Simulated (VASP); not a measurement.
# Counting the atoms in a cell of LiZn

LiZn in the cubic space group Fd3̄m; a = 6.170 Å. The picture shows the structure after relaxing cell and atoms with PBE in VASP.

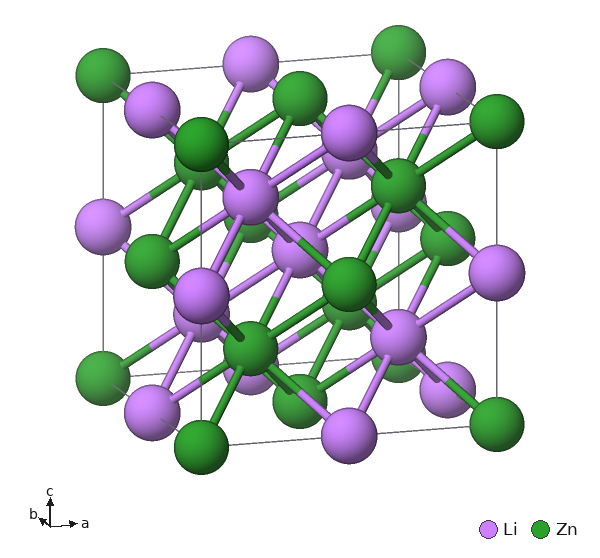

An atom on a face belongs half to this cell, one on an edge a quarter and one at a corner an eighth, since the neighbouring cells share it. That gives:

```
element        place  drawn  share of each  atoms
     Li   on an edge     12            1/4      3
     Li       inside      5              1      5
     Zn  at a corner      8            1/8      1
     Zn    on a face      6            1/2      3
     Zn       inside      4              1      4
```

So the cell holds 8 Li and 8 Zn, which is eight formula units of LiZn.

Its volume is 234.86 Å³ and the atoms in it weigh 578.56 u, so the density is 578.56 × 1.6605 / 234.86 = 4.09 g/cm³.

The relaxed cell's volume is 3.1 % smaller than the measured one.

Cost of the run (VASP, cell relaxation, PBE, LiZn, 4 atoms, k-mesh 6×6×6, cutoff 700 eV): 49 s of wall time on 2 MPI ranks of AMD EPYC 7R43 (Zen 3), shared host.
